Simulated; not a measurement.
# Single-point calculation, with input and output: MoTe₂

The run: single-point calculation of MoTe₂ (P-3m1, 12 atoms in the cell). Method and program: DFT r2SCAN, scalar-relativistic, plane waves, PAW, no spin polarisation.

The structure derives from a Materials Project entry.

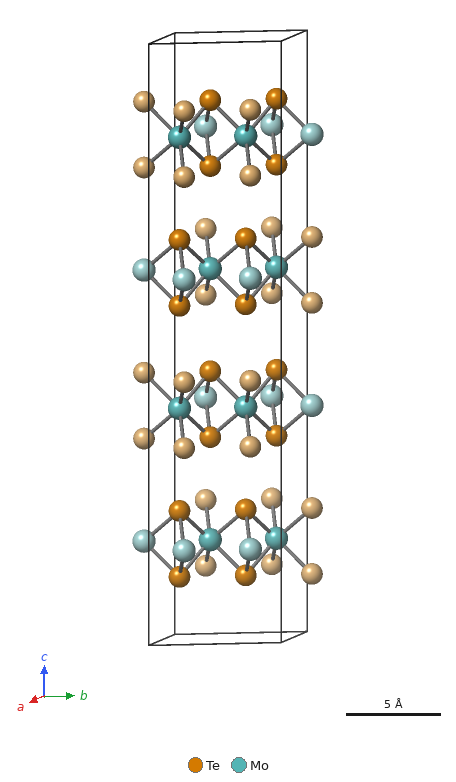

*The structure as given in the input (ball-and-stick view of the 1 × 2 repeat of the cell, with the vacuum cut short, seen slightly off an axis; neighbours outside the cell are drawn fainter). An atom can appear more than once, as a periodic image.*

Near neighbours in the periodic cell (some may lie outside the picture): Te has 3 Mo at 2.73 Å; Mo has 6 Te at 2.73 Å.

Key numbers:

```csv
quantity,value
outcome,converged
space group (tolerance 0.01 Å),P-3m1 (164)
electrons treated,184
free energy,−75832.5494 eV
Fermi energy,7.565 eV
gap on the k-point mesh,1.07 eV
pressure,0.01 GPa
largest force (length of the vector),0.002 eV/Å
hardware,"2 threads of AMD EPYC (Zen 5), 32 GiB of memory available, shared host"
wall time,18 s (CPU time 36 s)
peak memory,2.2 GiB
```

The input:
```yaml
crystal:
  lattice:
    - [3.5632041585, 0.0, 0.0]
    - [-1.7816020792, 3.0858253201, 0.0]
    - [0.0, 0.0, 39.0476716071]
  atoms:
    - { symbol: Te, position: [0.3333333333, 0.6666666667, 0.859990686] }
    - { symbol: Te, position: [0.3333333333, 0.6666666667, 0.2367931758] }
    - { symbol: Te, position: [0.6666666667, 0.3333333333, 0.6715759856] }
    - { symbol: Te, position: [0.6666666667, 0.3333333333, 0.0483509532] }
    - { symbol: Te, position: [0.6666666667, 0.3333333333, 0.7632068242] }
    - { symbol: Te, position: [0.6666666667, 0.3333333333, 0.140009314] }
    - { symbol: Te, position: [0.3333333333, 0.6666666667, 0.9516490468] }
    - { symbol: Te, position: [0.3333333333, 0.6666666667, 0.3284240144] }
    - { symbol: Mo, position: [0.3333333333, 0.6666666667, 0.7173621232] }
    - { symbol: Mo, position: [0.3333333333, 0.6666666667, 0.0941814272] }
    - { symbol: Mo, position: [0.6666666667, 0.3333333333, 0.9058185728] }
    - { symbol: Mo, position: [0.6666666667, 0.3333333333, 0.2826378768] }
basis:
  ecutwfc: 500
kpoints:
  mp_grid: { grid: [12, 12, 1] }
hamiltonian:
  xc: r2scan
scf:
  occupations: { method: gaussian, width: 0.05 }
output:
  forces: true
  stress: true
  eigenvalues: true
```

Run as:
```bash
dft run input.yaml --threads 2 --pin off --max-ram 5120MiB --backend cpu --events-out ev --progress --plain --runs-dir out
```

Log:
```
Engine: dft, x86_64-unknown-linux-gnu
Pseudopotentials: kind: paw
Pseudopotential: Te, paw, valence charge 16, recommended cutoff 500 eV (meta_gga), Te.paw
Pseudopotential: Mo, paw, valence charge 14, recommended cutoff 500 eV (meta_gga), Mo.paw
Functional definition: r2SCAN
  parameter k0 = 0.174
  parameter k1 = 0.065
  parameter a1 = 4.9479
  exchange = r2scan_x(k0 = k0, k1 = k1, a1 = a1)
  correlation = r2scan_c
Crystal: 12 atoms, lattice volume = 429.346 Å³
Basis set: ecut = 500 eV, 11063 PW (Γ), exchange–correlation on 108×108×1152 points (64 copies of the dense FFT grid, shifted against one another)
Bands: 111, of which v1, the nominal top of the filled ones, is band 92 counted from 1 (91 counted from 0)
Symmetry: 12 space group operations
Space group: P-3m1 (ITA 164), of the structure as read, at distance tolerance 7.5e-5 Å
k-points: 19 of 144
Non-local potential: Te, projectors of the file, l = 0: 2, l = 1: 2, l = 2: 2, l = 3: 2
Non-local potential: Mo, projectors of the file, l = 0: 3, l = 1: 2, l = 2: 2, l = 3: 1
PAW form: soft (Blöchl's): semilocal exchange-correlation on the pseudo side does not see the compensation charge
PAW frozen core: Te, regenerated for the run's functional (the file was generated under x = pbe(κ = 0.804, μ = 0.2195149727645171), c = pbe(β = 0.06672455060314922))
PAW frozen core: Mo, regenerated for the run's functional (the file was generated under x = pbe(κ = 0.804, μ = 0.2195149727645171), c = pbe(β = 0.06672455060314922))
PAW one-centre angular grid: Te, 590 points (default); XC on 160 Gauss nodes
PAW one-centre angular grid: Mo, 590 points (default); XC on 160 Gauss nodes
Initial density: superposition of atomic densities (neutral atoms: chi_scale 0, normalization atom), corrected by the library's trained network
Initial wavefunctions: pseudopotential atomic-orbital guess
Functional: x = r2scan, c = r2scan; τ floored in thin density (d = 2e-4 eV/Å³)
SCF iter   1: F=—  HF=-75832.434350 eV  |F-HF|=—  |Δ(HF+E_count)|=         —  Δρ=6.76e-3  dr2=3.96e-1  dr2_τ=7.68e-2  ethr=1.77e-3  ⟨swp⟩=7.8  Hψ=8297  notcnv=0  defer=16
preconditioner: auto → Resta (q_TF=auto, 2.369 Å⁻¹)  ε∞=5.1  [insulator: Δε(μ)=1.001 eV  Ē_g=7.551 eV  σ=0.050 eV  W_gap=1.00  n_scr=118 (ndim 8)  ℏωp=15.2 eV  f_vac=0.275  D(μ)=0.00/eV (n_scr^D=0)  ε∞_Penn≈5.1  vacuum switching on, ρ_ref=4.1e-3 e/Å³]
SCF iter   2: F=—  HF=-75832.542146 eV  |F-HF|=—  |Δ(HF+E_count)|=   1.08e-1  Δρ=4.18e-3  dr2=1.29e-1  dr2_τ=2.37e-2  ethr=2.15e-4  ⟨swp⟩=2.9  Hψ=3355  notcnv=0  defer=221
SCF iter   3: F=—  HF=-75832.537257 eV  |F-HF|=—  |Δ(HF+E_count)|=   4.89e-3  Δρ=2.32e-3  dr2=9.53e-3  dr2_τ=7.15e-4  ethr=7.02e-5  ⟨swp⟩=2.3  Hψ=2521  notcnv=0  defer=126
automatic band count: iteration 3 solves 106 bands in place of 111: the levels show a gap, and the empty bands left out lie too high to hold charge; the band table lists the bands solved (type scf.n_extra_bands for more)
SCF iter   4: F=—  HF=-75832.549410 eV  |F-HF|=—  |Δ(HF+E_count)|=   1.22e-2  Δρ=6.41e-4  dr2=6.79e-3  dr2_τ=2.49e-4  ethr=5.18e-6  ⟨swp⟩=3.0  Hψ=3113  notcnv=0  defer=126
SCF iter   5: F=—  HF=-75832.549115 eV  |F-HF|=—  |Δ(HF+E_count)|=   2.96e-4  Δρ=1.96e-4  dr2=2.85e-4  dr2_τ=1.06e-5  ethr=3.69e-6  ⟨swp⟩=2.0  Hψ=2336  notcnv=0  defer=126
SCF iter   6: F=—  HF=-75832.549152 eV  |F-HF|=—  |Δ(HF+E_count)|=   3.74e-5  Δρ=5.48e-5  dr2=1.94e-5  dr2_τ=1.17e-6  ethr=1.55e-7  ⟨swp⟩=2.2  Hψ=2599  notcnv=0  defer=126
SCF iter   7: F=—  HF=-75832.549433 eV  |F-HF|=—  |Δ(HF+E_count)|=   2.81e-4  Δρ=1.62e-5  dr2=2.50e-6  dr2_τ=8.49e-8  ethr=1.05e-8  ⟨swp⟩=2.0  Hψ=2706  notcnv=0  defer=126
SCF iter   8: F=—  HF=-75832.549435 eV  |F-HF|=—  |Δ(HF+E_count)|=   1.51e-6  Δρ=1.24e-5  dr2=2.36e-6  dr2_τ=1.18e-7  ethr=1.36e-9  ⟨swp⟩=2.4  Hψ=2586  notcnv=0  defer=126
SCF iter   9: F=—  HF=-75832.549435 eV  |F-HF|=—  |Δ(HF+E_count)|=   2.55e-8  Δρ=3.50e-6  dr2=1.32e-7  dr2_τ=9.40e-9  ethr=1.28e-9  ⟨swp⟩=2.0  Hψ=2370  notcnv=0  defer=126
SCF iter  10: F=-75832.549435 eV  HF=-75832.549435 eV  |F-HF|=2.85e-8  |Δ(HF+E_count)|=   8.27e-8  Δρ=2.17e-6  dr2=7.61e-8  dr2_τ=2.97e-9  ethr=5.43e-11  ⟨swp⟩=11.7  Hψ=8192  notcnv=0
SCF 1 converged in 10 iterations: F = -75832.549435 eV  dr2 = 7.61e-8
  greatest PAW one-centre occupation: 0.997 electrons in one spin orbital (limit 2), on the Te atom at site 5 (counted from 0), in its partial waves of l = 2
```

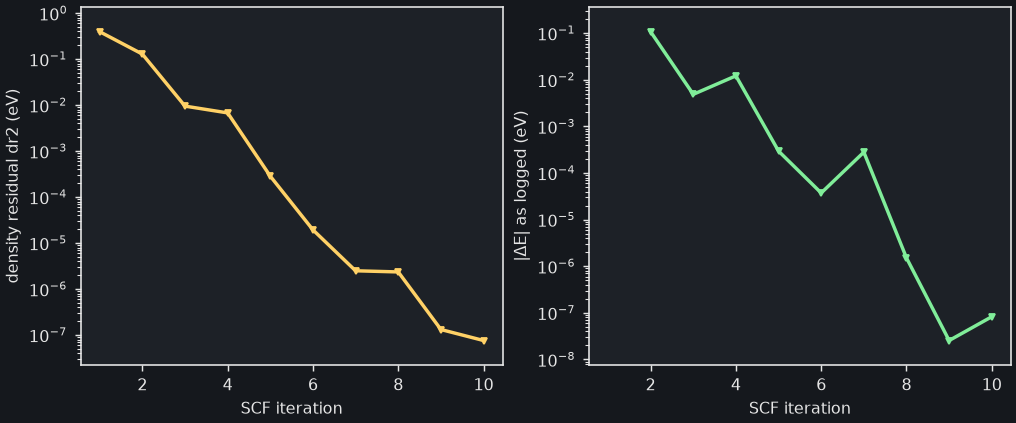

*Convergence of the self-consistent field: density residual dr2 and size of the energy change against the SCF iteration.*

The residual falls at every step.

```
SCF converged after 10 iterations
Free energy (F): -75832.549435 eV
Harris-Foulkes:  -75832.549435 eV  (|F-HF|=2.85e-8)
Internal energy: -75832.549435 eV  (E = F + TS)
E sigma→0 (E₀):  -75832.549435 eV
Fermi energy:    7.564823 eV
--- Per-component energies (eV) ---
  E_band       = -3394.221643
  E_kinetic    = 3207.393224
  E_local      = -137017.931677  (includes V_loc(G=0)·N_el)
  E_nonlocal   = -1907.317989
  E_hartree    = 68917.396950
  E_xc         = -1635.468182
  E_vxc        = -1917.794978  (∫ρ·V_xc dr)
  E_paw        = -50364.706054  (= ΣΔE_a)
  E_vpaw       = -3715.609859  (= ΣTr[D̂ρ^β])
  E_aug_tail   = -0.000318  (compensation charges beyond the density's cutoff)
  E_vtau       = 122.303082  (kinetic-family band-sum trace: ∫τ·v_τ [+ j·A + Jᵃ·Aᵃ] dr)
  E_ewald      = 42966.690582
  E_core_change = 1.394029  (= ΣΔE_core)
  E_smearing   = -0.000000  (= −TS)
  E_closure    = -0.000000  (closes the sum)
  Σ components = -75832.549435   (vs F -75832.549435, Δ=0.00e0)
--- Forces (eV/Å), atoms counted from 1 ---
  atom   1  Te    -0.00000000     0.00000000    -0.00231423
  atom   2  Te    -0.00000000    -0.00000000     0.00040974
  atom   3  Te     0.00000000     0.00000000    -0.00177198
  atom   4  Te     0.00000000     0.00000000    -0.00032279
  atom   5  Te     0.00000000     0.00000000    -0.00040974
  atom   6  Te     0.00000000     0.00000000     0.00231423
  atom   7  Te    -0.00000000    -0.00000000     0.00032279
  atom   8  Te    -0.00000000    -0.00000000     0.00177198
  atom   9  Mo    -0.00000000    -0.00000000     0.00093712
  atom  10  Mo    -0.00000000     0.00000000    -0.00072614
  atom  11  Mo     0.00000000    -0.00000000     0.00072614
  atom  12  Mo     0.00000000     0.00000000    -0.00093712
  max |Σ_I F_I| component: 2.31e-17 eV/Å
--- Stress (GPa, compression-positive) ---
       -0.000365       0.000000      -0.000000
        0.000000      -0.000365      -0.000000
       -0.000000      -0.000000       0.018681
  P = ⅓ Tr σ = 0.0060 GPa (0.060 kbar)
--- Band table (eV; the first three rows and the last of 19) ---
  k-point 0: bands = ["-55.6763", "-55.6763", "-55.6743", "-55.6743", "-30.4373", "-30.4373", "-30.4372", "-30.4372", "-30.4330", "-30.4330", "-30.4330", "-30.4330", "-30.4187", "-30.4187", "-30.4186", "-30.4186", "-30.4143", "-30.4143", "-30.4143", "-30.4143", "-30.3629", "-30.3629", "-30.3627", "-30.3627", "-30.3575", "-30.3575", "-30.3575", "-30.3575", "-30.3490", "-30.3490", "-30.3488", "-30.3488", "-30.3429", "-30.3429", "-30.3429", "-30.3429", "-30.3341", "-30.3338", "-30.3283", "-30.3283", "-30.3233", "-30.3229", "-30.3160", "-30.3160", "-29.0778", "-29.0778", "-29.0758", "-29.0758", "-28.9586", "-28.9586", "-28.9586", "-28.9586", "-28.9565", "-28.9565", "-28.9565", "-28.9565", "-6.1806", "-6.1417", "-6.0931", "-6.0532", "-5.1702", "-5.0987", "-5.0192", "-4.9600", "1.4444", "1.6379", "1.8965", "2.1273", "4.5265", "4.9363", "5.1568", "5.1568", "5.1595", "5.1595", "5.1622", "5.1622", "5.1635", "5.1635", "5.4580", "5.9671", "5.9671", "5.9723", "5.9723", "5.9778", "5.9778", "5.9813", "5.9813", "5.9865", "6.3790", "6.7206", "6.9146", "7.0149", "10.1009", "10.1009", "10.1182", "10.1182", "10.1401", "10.1401", "10.1555", "10.1555", "10.3906", "10.3906", "10.4289", "10.4289", "10.4666", "10.4666"]
  k-point 1: bands = ["-55.6757", "-55.6757", "-55.6737", "-55.6737", "-30.4362", "-30.4361", "-30.4357", "-30.4357", "-30.4319", "-30.4319", "-30.4314", "-30.4314", "-30.4203", "-30.4203", "-30.4173", "-30.4173", "-30.4160", "-30.4160", "-30.4130", "-30.4130", "-30.3635", "-30.3633", "-30.3632", "-30.3630", "-30.3582", "-30.3582", "-30.3579", "-30.3579", "-30.3514", "-30.3512", "-30.3491", "-30.3489", "-30.3452", "-30.3452", "-30.3430", "-30.3430", "-30.3335", "-30.3332", "-30.3278", "-30.3278", "-30.3225", "-30.3222", "-30.3152", "-30.3152", "-29.0722", "-29.0722", "-29.0701", "-29.0701", "-28.9680", "-28.9680", "-28.9659", "-28.9659", "-28.9602", "-28.9602", "-28.9580", "-28.9580", "-6.0822", "-6.0435", "-5.9951", "-5.9554", "-5.1012", "-5.0309", "-4.9529", "-4.8950", "1.5508", "1.7424", "1.9994", "2.2299", "4.4313", "4.7874", "4.9414", "4.9451", "4.9501", "4.9523", "5.1905", "5.2344", "5.2380", "5.2416", "5.2437", "5.4488", "5.8332", "5.8394", "5.8461", "5.8504", "5.9838", "6.0091", "6.0876", "6.3121", "6.4062", "6.7662", "6.8857", "6.9474", "9.7723", "9.7799", "9.7929", "9.8047", "9.9372", "9.9556", "9.9753", "9.9854", "10.1533", "10.1597", "10.1648", "10.2384", "10.2385", "10.2745"]
  k-point 2: bands = ["-55.6741", "-55.6741", "-55.6722", "-55.6722", "-30.4331", "-30.4330", "-30.4315", "-30.4314", "-30.4288", "-30.4288", "-30.4271", "-30.4271", "-30.4253", "-30.4253", "-30.4209", "-30.4209", "-30.4136", "-30.4136", "-30.4093", "-30.4093", "-30.3654", "-30.3652", "-30.3640", "-30.3639", "-30.3601", "-30.3601", "-30.3590", "-30.3590", "-30.3571", "-30.3570", "-30.3508", "-30.3508", "-30.3495", "-30.3493", "-30.3434", "-30.3434", "-30.3320", "-30.3318", "-30.3262", "-30.3262", "-30.3204", "-30.3201", "-30.3131", "-30.3131", "-29.0568", "-29.0568", "-29.0547", "-29.0547", "-28.9937", "-28.9937", "-28.9915", "-28.9915", "-28.9644", "-28.9644", "-28.9622", "-28.9622", "-5.7963", "-5.7584", "-5.7109", "-5.6719", "-4.9008", "-4.8343", "-4.7612", "-4.7072", "1.8467", "2.0309", "2.2804", "2.5075", "4.1663", "4.3432", "4.3586", "4.3784", "4.3854", "4.4584", "4.6820", "4.8204", "5.4533", "5.4586", "5.4649", "5.4701", "5.5057", "5.5149", "5.5238", "5.5293", "5.8603", "5.9436", "6.0987", "6.3279", "6.3697", "6.6428", "6.6698", "6.6822", "9.0512", "9.1093", "9.1840", "9.2560", "9.3052", "9.3746", "9.4347", "9.4848", "9.6692", "9.7120", "9.7652", "9.8075", "10.3554", "10.4061"]
  k-point 18: bands = ["-55.6666", "-55.6666", "-55.6646", "-55.6646", "-30.4480", "-30.4480", "-30.4436", "-30.4436", "-30.4196", "-30.4194", "-30.4149", "-30.4149", "-30.4071", "-30.4071", "-30.4064", "-30.4063", "-30.4028", "-30.4028", "-30.4020", "-30.4020", "-30.3859", "-30.3857", "-30.3809", "-30.3808", "-30.3688", "-30.3688", "-30.3638", "-30.3638", "-30.3547", "-30.3547", "-30.3546", "-30.3543", "-30.3487", "-30.3487", "-30.3486", "-30.3486", "-30.3289", "-30.3289", "-30.3231", "-30.3231", "-30.3107", "-30.3107", "-30.3038", "-30.3038", "-29.0778", "-29.0778", "-29.0758", "-29.0758", "-29.0222", "-29.0222", "-29.0199", "-29.0199", "-28.9859", "-28.9859", "-28.9836", "-28.9836", "-3.7899", "-3.7899", "-3.7844", "-3.7844", "-3.5110", "-3.5110", "-3.5044", "-3.5044", "2.2534", "2.2842", "2.3222", "2.3526", "2.4075", "2.4075", "2.4225", "2.4225", "2.9834", "3.0316", "3.0835", "3.1206", "3.6656", "3.6656", "3.7899", "3.7899", "3.9479", "3.9479", "4.0763", "4.0763", "5.1351", "5.1351", "5.1649", "5.1649", "6.9271", "6.9591", "6.9984", "7.0290", "8.1029", "8.1029", "8.1054", "8.1054", "8.7667", "8.9319", "9.1354", "9.3008", "9.5823", "9.5823", "9.6114", "9.6114", "11.0921", "11.0921"]
```
